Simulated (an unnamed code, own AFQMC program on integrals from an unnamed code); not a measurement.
# AlBSiH (doublet): AFQMC on the coupled-cluster ladder at distance B1–Al2 = 3.938 Å, cc-pVDZ

Aim: compute AlBSiH (doublet) with auxiliary-field quantum Monte Carlo on the same integrals as coupled cluster, and set the energies side by side.

Program: unnamed code, Gaussian basis, and an in-house AFQMC program on its integrals; all values are calculated. Level of theory: cc-pVDZ, frozen cores. These are calculated values, not measurements.

To be run: PBE (unrestricted); r2SCAN (unrestricted); PBE0 (unrestricted); B3LYP (unrestricted); wB97M-V (unrestricted); B2PLYP (unrestricted); CCSD(T) on UHF; CCSDT(Q) on UHF; Phaseless AFQMC, CISD trial on UHF; Phaseless AFQMC, single-determinant trial on UHF; CCSD(T) on ROHF; CCSDT(Q) on ROHF; Phaseless AFQMC, single-determinant trial on ROHF.

1 further run of the same task is left out (it didn't finish).

## 1. The geometry

The geometry derives from a PBE0/def2-TZVP stationary point (not a proven minimum). One bond is set to the value named and the two fragments are kept rigid.

4 atoms, charge 0, spin multiplicity 2.

Atoms are counted from 1 here; the program's logs count them from 0.

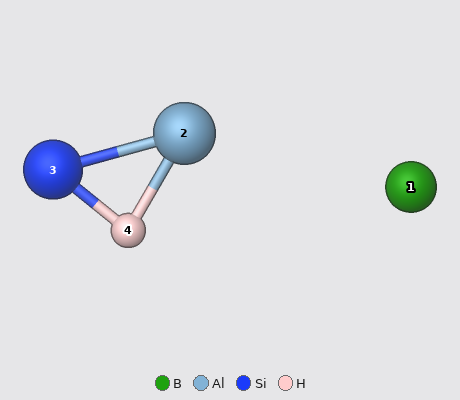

The geometry (boron green, aluminium light blue, silicon blue, hydrogen pink); atoms are numbered from 1 in the order of the file.

## 2. PBE (unrestricted)

The input, in.yaml:

```yaml
crystal:
  periodic: [false, false, false]
  atoms:
    - {symbol: B, position_ang: [0.000000, 0.889978, 4.092167]}
    - {symbol: Al, position_ang: [0.000000, -0.394538, 0.369552]}
    - {symbol: Si, position_ang: [0.000000, -0.004772, -1.903583]}
    - {symbol: H, position_ang: [0.000000, 1.148593, -0.742501]}
basis:
  gaussian: {orbitals: cc-pVDZ}
magnetization: {spin_polarized: true, initial_magnetization: 1}
hamiltonian: {xc: {name: PBE}}
output: {orbitals: {seedname: orbitals}}
```

Started as:

```console
$ dft run in.yaml --threads 1 --pin off --events-out ev --progress --plain --max-ram 1843MiB
```

Log:

```text
Functional definition: PBE
  name "PBE"
  cite "Perdew, Burke & Ernzerhof, Phys. Rev. Lett. 77, 3865 (1996) doi:10.1103/PhysRevLett.77.3865"
  parent pbe
  parameter kappa = 0.804
  parameter beta = 0.06672455060314922
  exchange = pbe_x(kappa = kappa, mu = beta*pi^2/3)
  correlation = pbe_c(beta = beta)
703 factors; their error is unknown
mean field evaluation 1: about -15141.4455 eV, gradient 2.2e1 eV
mean field evaluation 2: about -14905.0094 eV, gradient 1.1e2 eV
mean field evaluation 4: about -14966.1100 eV, gradient 9.8e1 eV
mean field evaluation 8: about -15149.9021 eV, gradient 1.3e0 eV
mean field evaluation 16: about -15150.1134 eV, gradient 2.6e-5 eV
mean field evaluation 32: about -15147.0374 eV, gradient 1.7e1 eV
mean field evaluation 64: about -14913.3247 eV, gradient 1.1e2 eV
mean field evaluation 96: about -15150.2058 eV, gradient 8.1e-1 eV
mean field evaluation 128: about -15150.2796 eV, gradient 3.8e-1 eV
mean field evaluation 160: about -15150.0443 eV, gradient 2.9e-1 eV
mean field evaluation 192: about -15149.1365 eV, gradient 6.3e0 eV
mean field evaluation 224: about -15149.5472 eV, gradient 2.5e0 eV
mean field evaluation 256: about -15149.9675 eV, gradient 1.3e0 eV
mean field -15150.29572993 eV, -556.7630988358 hartree, gradient 1.1e-6 eV, S^2 1.447685; 17 other end points of the search recorded, 0 dependent functions left out
reference -15150.29576879 eV, -556.7631002637 hartree; 17, 16 occupied and 38, 39 virtual orbitals, 703 factors
Total energy: -15150.29576879 eV, -556.7631002637 hartree
```

It took 36 s on 1 thread of Arm Neoverse V1, shared host.

From the report: ⟨S²⟩ of the determinant 1.448 (pure doublet: 0.75). The determinant is far from a pure spin state, so its energy mixes those of several spin states (harmless only where they are near-degenerate, as at dissociation).

## 3. r2SCAN (unrestricted)

Changes to in.yaml since step 2:

```diff
@@ -10,3 +10,2 @@
 magnetization: {spin_polarized: true, initial_magnetization: 1}
-hamiltonian: {xc: {name: PBE}}
-output: {orbitals: {seedname: orbitals}}
+hamiltonian: {xc: {name: r2SCAN}}
```

Launched as before.

Log, shortened:

```text
Functional definition: r2SCAN
  name "r2SCAN"
  cite "Furness, Kaplan, Ning, Perdew & Sun, J. Phys. Chem. Lett. 11, 8208 (2020) doi:10.1021/acs.jpclett.0c02405"
  cite "Furness, Kaplan, Ning, Perdew & Sun, J. Phys. Chem. Lett. 11, 9248 (2020) doi:10.1021/acs.jpclett.0c03077"
  parent r2scan
[...]
703 factors; their error is unknown
[...]
mean field -15157.08579369 eV, -557.0126290763 hartree, gradient 7.4e-6 eV, S^2 1.584126; 16 other end points of the search recorded, 0 dependent functions left out
reference -15157.08580786 eV, -557.0126295972 hartree; 17, 16 occupied and 38, 39 virtual orbitals, 703 factors
Total energy: -15157.08580786 eV, -557.0126295972 hartree
```

It took 77 s on 1 thread of Arm Neoverse V1, shared host.

From the report: ⟨S²⟩ of the determinant 1.584 (pure doublet: 0.75). The determinant is far from a pure spin state, so its energy mixes those of several spin states (harmless only where they are near-degenerate, as at dissociation).

## 4. PBE0 (unrestricted)

Changes to in.yaml since step 3:

```diff
@@ -10,2 +10,3 @@
 magnetization: {spin_polarized: true, initial_magnetization: 1}
-hamiltonian: {xc: {name: r2SCAN}}
+hamiltonian: {xc: {name: PBE0}}
+output: {orbitals: {seedname: orbitals}}
```

Launched as before.

Log, shortened:

```text
Functional definition: PBE0
  name "PBE0"
  cite "Adamo & Barone, J. Chem. Phys. 110, 6158 (1999) doi:10.1063/1.478522"
  cite "Perdew, Burke & Ernzerhof, Phys. Rev. Lett. 77, 3865 (1996) doi:10.1103/PhysRevLett.77.3865"
  parent pbe
[...]
544 factors; integrals over basis functions are off by at most 1.1e-3 eV
[...]
mean field -15151.73625585 eV, -556.8160371867 hartree, gradient 6.0e-6 eV, S^2 1.614651; 9 other end points of the search recorded, 0 dependent functions left out
reference -15151.73628516 eV, -556.8160382638 hartree; 17, 16 occupied and 38, 39 virtual orbitals, 544 factors
Total energy: -15151.73628516 eV, -556.8160382638 hartree
```

Run time: 21 s. Hardware: 1 thread of Arm Neoverse V1, shared host.

From the report: ⟨S²⟩ of the determinant 1.615 (pure doublet: 0.75). The determinant is far from a pure spin state, so its energy mixes those of several spin states (harmless only where they are near-degenerate, as at dissociation).

## 5. B3LYP (unrestricted)

Changes to in.yaml since step 4:

```diff
@@ -10,3 +10,2 @@
 magnetization: {spin_polarized: true, initial_magnetization: 1}
-hamiltonian: {xc: {name: PBE0}}
-output: {orbitals: {seedname: orbitals}}
+hamiltonian: {xc: {name: B3LYP}}
```

Launched as before.

Log, shortened:

```text
Functional definition: B3LYP
  name "B3LYP"
  cite "Stephens, Devlin, Chabalowski & Frisch, J. Phys. Chem. 98, 11623 (1994) doi:10.1021/j100096a001"
  cite "Becke, Phys. Rev. A 38, 3098 (1988) doi:10.1103/PhysRevA.38.3098"
  cite "Lee, Yang & Parr, Phys. Rev. B 37, 785 (1988) doi:10.1103/PhysRevB.37.785"
  cite "Vosko, Wilk & Nusair, Can. J. Phys. 58, 1200 (1980) doi:10.1139/p80-159"
[...]
544 factors; integrals over basis functions are off by at most 1.1e-3 eV
[...]
mean field -15160.37155704 eV, -557.1333786525 hartree, gradient 6.2e-6 eV, S^2 1.587229; 10 other end points of the search recorded, 0 dependent functions left out
reference -15160.37180214 eV, -557.1333876596 hartree; 17, 16 occupied and 38, 39 virtual orbitals, 544 factors
Total energy: -15160.37180214 eV, -557.1333876596 hartree
```

It took 24 s on 1 thread of Arm Neoverse V1, shared host.

From the report: ⟨S²⟩ of the determinant 1.587 (pure doublet: 0.75). The determinant is far from a pure spin state, so its energy mixes those of several spin states (harmless only where they are near-degenerate, as at dissociation).

## 6. wB97M-V (unrestricted)

Changes to in.yaml since step 5:

```diff
@@ -10,2 +10,3 @@
 magnetization: {spin_polarized: true, initial_magnetization: 1}
-hamiltonian: {xc: {name: B3LYP}}
+hamiltonian: {xc: {name: wB97M-V}}
+output: {orbitals: {seedname: orbitals}}
```

Launched as before.

Log, shortened:

```text
Functional definition: wB97M-V
  name "wB97M-V"
  cite "Mardirossian & Head-Gordon, J. Chem. Phys. 144, 214110 (2016) doi:10.1063/1.4952647"
  cite "Becke, J. Chem. Phys. 107, 8554 (1997) doi:10.1063/1.475007"
  cite "Vydrov & Van Voorhis, J. Chem. Phys. 133, 244103 (2010) doi:10.1063/1.3521275"
  # Of w^i u^j: cxij and so on, Table III.
[...]
  gx(w, u) = 1 - cx + cx01*u + cx10*w
  gss(w, u) = css00 + css04*u^4 + css10*w + css20*w^2 + css43*w^4*u^3
  gos(w, u) = cos00 + cos10*w + (cos20 + cos21*u)*w^2 + (cos60 + cos61*u)*w^6
[...]
      + integral(e_c_pw_mod_opposite_spin*gos(b97_w_opposite, b97_u_opposite)) + vv10(b, c)
544 factors; integrals over basis functions are off by at most 1.1e-3 eV
195 factors; integrals over basis functions are off by at most 1.4e-5 eV
[...]
mean field -15157.84094384 eV, -557.0403803324 hartree, gradient 7.8e-6 eV, S^2 1.644552; 11 other end points of the search recorded, 0 dependent functions left out
reference -15157.84098585 eV, -557.0403818765 hartree; 17, 16 occupied and 38, 39 virtual orbitals, 544 factors
Total energy: -15157.84098585 eV, -557.0403818765 hartree
```

Run time: 94 s. Hardware: 1 thread of Arm Neoverse V1, shared host; peak memory 0.25 GiB.

From the report: ⟨S²⟩ of the determinant 1.645 (pure doublet: 0.75). The determinant is far from a pure spin state, so its energy mixes those of several spin states (harmless only where they are near-degenerate, as at dissociation).

## 7. B2PLYP (unrestricted)

Changes to in.yaml since step 6:

```diff
@@ -10,3 +10,3 @@
 magnetization: {spin_polarized: true, initial_magnetization: 1}
-hamiltonian: {xc: {name: wB97M-V}}
-output: {orbitals: {seedname: orbitals}}
+hamiltonian: {xc: {name: B2PLYP}}
+correlation: {electrons: outside_noble_gas}
```

The command is unchanged.

Log, shortened:

```text
Functional definition: B2PLYP
  name "B2PLYP"
  cite "Grimme, J. Chem. Phys. 124, 034108 (2006) doi:10.1063/1.2148954"
  cite "Becke, Phys. Rev. A 38, 3098 (1988) doi:10.1103/PhysRevA.38.3098"
  cite "Lee, Yang & Parr, Phys. Rev. B 37, 785 (1988) doi:10.1103/PhysRevB.37.785"
[...]
544 factors; integrals over basis functions are off by at most 1.1e-3 eV
[...]
mean field -15150.09121570 eV, -556.7555830765 hartree, gradient 1.4e-7 eV, S^2 1.705253; 12 other end points of the search recorded, 0 dependent functions left out
11 core orbitals not correlated: weight in the atoms' cores, before any rotation towards them, 1.000 or more for the frozen orbitals, at most 0.000 for the correlated occupied ones
reference -15150.09137079 eV, -556.7555887759 hartree; 6, 5 occupied and 38, 39 virtual orbitals, 544 factors
second order -5.80172164 eV of doubles, -0.00000000 eV of singles
Total energy: -15151.65783563 eV, -556.8131552970 hartree
```

It took 31 s on 1 thread of Arm Neoverse V1, shared host.

From the report: ⟨S²⟩ of the determinant 1.705 (pure doublet: 0.75). The determinant is far from a pure spin state, so its energy mixes those of several spin states (harmless only where they are near-degenerate, as at dissociation).

## 8. CCSD(T) on UHF

Changes to in.yaml since step 7:

```diff
@@ -10,3 +10,2 @@
 magnetization: {spin_polarized: true, initial_magnetization: 1}
-hamiltonian: {xc: {name: B2PLYP}}
-correlation: {electrons: outside_noble_gas}
+correlation: {method: ccsd_t, electrons: outside_noble_gas, hamiltonian_folder: ham}
```

Same command.

Log, shortened:

```text
Functional definition: HF
  name "HF"
  cite "Fock, Z. Phys. 61, 126 (1930) doi:10.1007/BF01340294"
  parent pbe
[...]
544 factors; integrals over basis functions are off by at most 1.1e-3 eV
[...]
mean field -15126.36376132 eV, -555.8836152109 hartree, gradient 1.8e-6 eV, S^2 1.818080; 36 other end points of the search recorded, 0 dependent functions left out
determinant -15126.36376132 eV, -555.8836152109 hartree, with singles and doubles -15132.18250730 eV, -556.0974501818 hartree
determinant -15126.35130932 eV, -555.8831576082 hartree, with singles and doubles -15132.15553949 eV, -556.0964591329 hartree
determinant -15126.33516392 eV, -555.8825642758 hartree, with singles and doubles -15132.15649905 eV, -556.0964943959 hartree
determinant -15126.18747703 eV, -555.8771368827 hartree, with singles and doubles -15131.92693590 eV, -556.0880581057 hartree
[...]
determinant -15126.18570409 eV, -555.8770717285 hartree, with singles and doubles -15131.93915238 eV, -556.0885070533 hartree
determinant -15126.16705960 eV, -555.8763865561 hartree, with singles and doubles -15131.91846532 eV, -556.0877468178 hartree
determinant -15126.15692630 eV, -555.8760141641 hartree, with singles and doubles -15131.91490672 eV, -556.0876160416 hartree
11 core orbitals not correlated: weight in the atoms' cores, before any rotation towards them, 1.000 or more for the frozen orbitals, at most 0.000 for the correlated occupied ones
reference -15126.36376132 eV, -555.8836152109 hartree; 6, 5 occupied and 38, 39 virtual orbitals, 544 factors
second order -4.26949930 eV of doubles, -0.00000000 eV of singles
cycle   1  -5.82337891 eV  change   -1.1e-6 eV  update   6.8e-6
[...]
cycle   9  -5.82339702 eV  change   -4.3e-6 eV  update   3.6e-6
perturbative correction -0.21269876 eV, -0.0078165352 hartree
Total energy: -15132.39985709 eV, -556.1054376392 hartree
```

Run time: 60 s. Hardware: 1 thread of Arm Neoverse V1, shared host.

From the report: ⟨S²⟩ of the determinant 1.818 (pure doublet: 0.75); correlation -6.0361 eV; T1 0.076; largest double amplitude 0.11. The determinant is far from a pure spin state, so its energy mixes those of several spin states (harmless only where they are near-degenerate, as at dissociation).

This run also writes the integrals to the folder ham.

## 9. CCSDT(Q) on UHF

Changes to in.yaml since step 8:

```diff
@@ -10,2 +10,2 @@
 magnetization: {spin_polarized: true, initial_magnetization: 1}
-correlation: {method: ccsd_t, electrons: outside_noble_gas, hamiltonian_folder: ham}
+correlation: {method: ccsdt_q, electrons: outside_noble_gas}
```

The command is unchanged.

Log, shortened:

```text
Functional definition: HF
  name "HF"
  cite "Fock, Z. Phys. 61, 126 (1930) doi:10.1007/BF01340294"
  parent pbe
[...]
1044 factors; integrals over basis functions are off by at most 1.7e-7 eV
[...]
mean field -15126.36380164 eV, -555.8836166926 hartree, gradient 1.8e-6 eV, S^2 1.818082; 35 other end points of the search recorded, 0 dependent functions left out
determinant -15126.36380164 eV, -555.8836166926 hartree, with singles and doubles -15132.18255870 eV, -556.0974520705 hartree
determinant -15126.35135103 eV, -555.8831591411 hartree, with singles and doubles -15132.15559328 eV, -556.0964611096 hartree
determinant -15126.33520449 eV, -555.8825657666 hartree, with singles and doubles -15132.15655108 eV, -556.0964963082 hartree
determinant -15126.18752311 eV, -555.8771385762 hartree, with singles and doubles -15131.92699936 eV, -556.0880604378 hartree
[...]
determinant -15126.18574888 eV, -555.8770733743 hartree, with singles and doubles -15131.93920922 eV, -556.0885091419 hartree
determinant -15126.16710076 eV, -555.8763880685 hartree, with singles and doubles -15131.91852009 eV, -556.0877488304 hartree
determinant -15126.15696623 eV, -555.8760156317 hartree, with singles and doubles -15131.91496120 eV, -556.0876180437 hartree
11 core orbitals not correlated: weight in the atoms' cores, before any rotation towards them, 1.000 or more for the frozen orbitals, at most 0.000 for the correlated occupied ones
reference -15126.36380164 eV, -555.8836166926 hartree; 6, 5 occupied and 38, 39 virtual orbitals, 1044 factors
second order -4.26952694 eV of doubles, -0.00000000 eV of singles
cycle   1  -5.22148963 eV  change   -9.5e-1 eV  update   1.2e-1
[...]
cycle  17  -6.11753903 eV  change   -2.7e-7 eV  update   1.2e-6
perturbative correction -0.03107608 eV, -0.0011420250 hartree
Total energy: -15132.51241675 eV, -556.1095741302 hartree
```

Wall time 5.5 min (1 thread of Arm Neoverse V1, shared host); peak memory 0.69 GiB.

From the report: ⟨S²⟩ of the determinant 1.818 (pure doublet: 0.75); correlation -6.1486 eV; T1 0.130; largest double amplitude 0.16. The determinant is far from a pure spin state, so its energy mixes those of several spin states (harmless only where they are near-degenerate, as at dissociation).

## 10. Phaseless AFQMC, CISD trial on UHF

It reads the integrals that the CCSD(T) run on this determinant wrote.

Started as:

```console
$ afqmc ham --method phaseless --trial cisd --walkers 60 --populations 1 --least-time 40 --time-step 0.005 --steps-per-block 50 --equilibration-blocks 40 --max-blocks 300 --target-error 0.0008 --factor-cut 1e-05 --start spin_pure --seed 5118 --release-times 0.24,0.51,0.99,1.62,2.4 --release-step 0.03 --release-every 4 --taylor-order 6
```

Log:

```text
orbitals 44  electrons 6 5  factors 316 of 544
reference energy -555.88361521 Eh
CCSD correlation -0.21400595 Eh in 32 cycles, weight of the determinant in the CISD state 0.7329
energy of the start -556.076510 Eh
 block  time / (1/Eh)  mean weight  energy / Eh
     1     0.250  1.0003  -556.079075
     2     0.500  1.0003  -556.083376
     3     0.750  1.0016  -556.085524
     4     1.000  1.0006  -556.091205
     5     1.250  0.9987  -556.096527
     6     1.500  1.0013  -556.100690
     7     1.750  1.0016  -556.101942
     8     2.000  0.9999  -556.100186
     9     2.250  1.0016  -556.102359
    10     2.500  0.9993  -556.101369
    17     4.250  1.0005  -556.110705
    25     6.250  1.0011  -556.097887
    33     8.250  0.9993  -556.109723
    41    10.250  1.0021  -556.110187
    49    12.250  1.0009  -556.099010
    57    14.250  1.0012  -556.107372
    65    16.250  0.9995  -556.104493
    73    18.250  0.9971  -556.105266
    81    20.250  0.9973  -556.124852
    89    22.250  1.0020  -556.110144
    97    24.250  1.0002  -556.112408
   105    26.250  0.9986  -556.117252
   113    28.250  1.0003  -556.112102
   121    30.250  1.0011  -556.130616
   129    32.250  1.0000  -556.094478
   137    34.250  1.0022  -556.116455
   145    36.250  1.0004  -556.100034
   153    38.250  1.0013  -556.105114
   161    40.250  0.9993  -556.101715
   169    42.250  0.9999  -556.107910
   177    44.250  1.0004  -556.090643
   185    46.250  1.0008  -556.108525
   193    48.250  0.9996  -556.107949
   201    50.250  0.9992  -556.103148
   209    52.250  1.0026  -556.104121
   217    54.250  0.9999  -556.108767
   225    56.250  1.0007  -556.117525
   233    58.250  1.0007  -556.106717
   241    60.250  1.0002  -556.099080
   249    62.250  1.0004  -556.102233
   257    64.250  0.9991  -556.107883
   265    66.250  0.9991  -556.118148
   273    68.250  0.9992  -556.107560
   281    70.250  0.9972  -556.127581
   289    72.250  0.9997  -556.102437
   297    74.250  0.9991  -556.114156
   305    76.250  1.0006  -556.114328
   313    78.250  1.0004  -556.104128
   321    80.250  0.9986  -556.109042
   329    82.250  0.9997  -556.105252
   337    84.250  0.9989  -556.106089
blocks merged  error / Eh  count
     1  0.000438  300
     2  0.000563  150
     4  0.000706  75
     8  0.000832  37
    16  0.000966  18
    32  0.000870  9
released: time / (1/Eh)  energy / Eh  error  mean overlap
  0.24  -556.108555  0.001086  1.0004
  0.51  -556.108709  0.000878  1.0019
  0.99  -556.110289  0.000942  1.0060
  1.62  -556.110746  0.001491  1.0136
  2.40  -556.111155  0.002092  1.0347
energy -556.107593 +/- 0.000966 Eh
```

Energy -15132.4585 ± 0.0263 eV. Caveats: constraint bias not in the error.

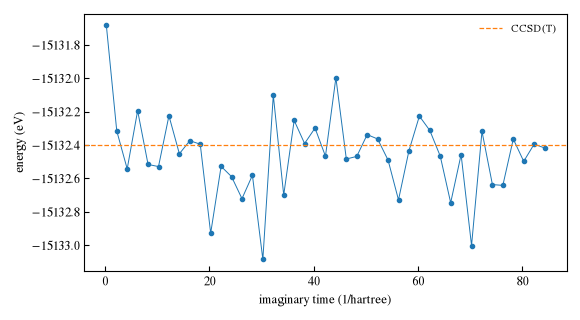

Block energies along the walk.

## 11. Phaseless AFQMC, single-determinant trial on UHF

It reads the integrals that the CCSD(T) run on this determinant wrote.

Started as:

```console
$ afqmc ham --method phaseless --trial hf --walkers 120 --populations 1 --least-time 40 --time-step 0.005 --steps-per-block 20 --equilibration-blocks 160 --max-blocks 600 --target-error 0.0024000000000000002 --factor-cut 1e-05 --start spin_pure --seed 5266 --taylor-order 6
```

Log:

```text
orbitals 44  electrons 6 5  factors 316 of 544
reference energy -555.88361521 Eh
CCSD correlation -0.21400595 Eh in 32 cycles, weight of the determinant in the CISD state 0.7329
energy of the start -555.887630 Eh
 block  time / (1/Eh)  mean weight  energy / Eh
     1     0.100  1.0013  -555.913624
     2     0.200  1.0003  -555.935813
     3     0.300  1.0009  -555.957470
     4     0.400  1.0007  -555.971608
     5     0.500  1.0014  -555.988328
     6     0.600  1.0008  -556.002986
     7     0.700  1.0004  -556.009424
     8     0.800  1.0004  -556.019782
     9     0.900  1.0014  -556.032238
    10     1.000  0.9990  -556.041130
    15     1.500  1.0010  -556.065322
    29     2.900  1.0008  -556.093119
    43     4.300  0.9999  -556.105781
    57     5.700  0.9997  -556.136173
    71     7.100  1.0001  -556.122827
    85     8.500  0.9995  -556.113373
    99     9.900  0.9992  -556.124248
   113    11.300  0.9984  -556.108041
   127    12.700  1.0008  -556.125265
   141    14.100  1.0014  -556.119801
   155    15.500  1.0019  -556.080781
   169    16.900  1.0004  -556.086241
   183    18.300  0.9994  -556.097613
   197    19.700  0.9996  -556.111785
   211    21.100  1.0006  -556.089491
   225    22.500  0.9984  -556.099164
   239    23.900  1.0006  -556.095810
   253    25.300  0.9992  -556.110810
   267    26.700  1.0007  -556.095462
   281    28.100  0.9996  -556.100288
   295    29.500  0.9996  -556.130729
   309    30.900  1.0002  -556.112445
   323    32.300  1.0027  -556.098530
   337    33.700  1.0006  -556.103061
   351    35.100  0.9991  -556.089878
   365    36.500  0.9988  -556.090910
   379    37.900  1.0017  -556.094742
   393    39.300  0.9983  -556.095882
   407    40.700  0.9994  -556.103408
   421    42.100  1.0020  -556.111943
   435    43.500  1.0015  -556.081557
   449    44.900  0.9989  -556.094762
   463    46.300  0.9921  -556.098261
   477    47.700  0.9993  -556.087581
   491    49.100  1.0020  -556.122537
   505    50.500  1.0023  -556.101383
   519    51.900  1.0003  -556.104234
   533    53.300  1.0001  -556.098740
   547    54.700  0.9981  -556.108882
blocks merged  error / Eh  count
     1  0.000701  400
     2  0.000942  200
     4  0.001250  100
     8  0.001631  50
    16  0.002115  25
    32  0.002348  12
energy -556.102693 +/- 0.002115 Eh
```

Energy -15132.3252 ± 0.0576 eV. The run doesn't count as converged. Caveats: constraint bias not in the error; error not settled.

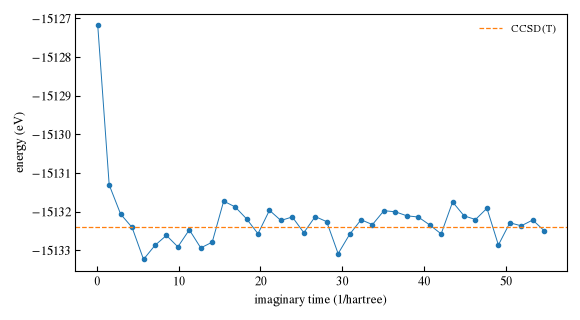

Block energies along the walk.

[end of part 1 of 2]
